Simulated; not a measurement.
# Atoms in CrAgO₂

CrAgO₂, trigonal, space group R3̄m (No. 166), with a = 2.966 Å and c = 18.454 Å. The picture shows the structure after relaxing cell and atoms with PBEsol.

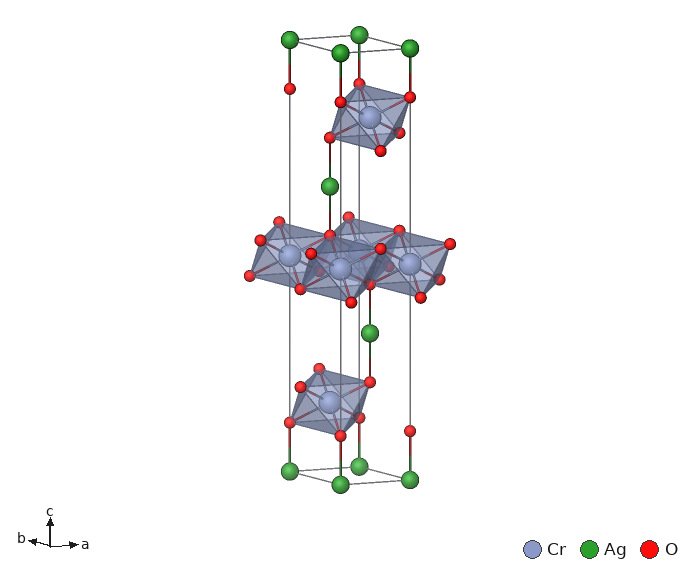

The Cr atoms sit inside the shaded polyhedra. Thin lines mark the conventional cell. Atoms beyond the cell are drawn where they complete the neighbours of those inside.

Each Cr has six O neighbours, 1.98 Å away, at the corners of a distorted octahedron. Around each Ag lie two O, in a straight line, 2.09 Å away. The CrO₆ octahedra share edges with one another. Each O is bound to one Ag and three Cr. Taken together, the bonds run through the whole crystal in three dimensions.

The conventional cell holds 3 formula units in 140.6 Å³, which makes a density of 6.80 g/cm³.

Run time: 2.2 min on 4 threads of Arm Neoverse N1, shared host (cell relaxation, PBEsol, spin-polarised, CrAgO2, 4 atoms, k-mesh 12×12×12, cutoff 420 eV).
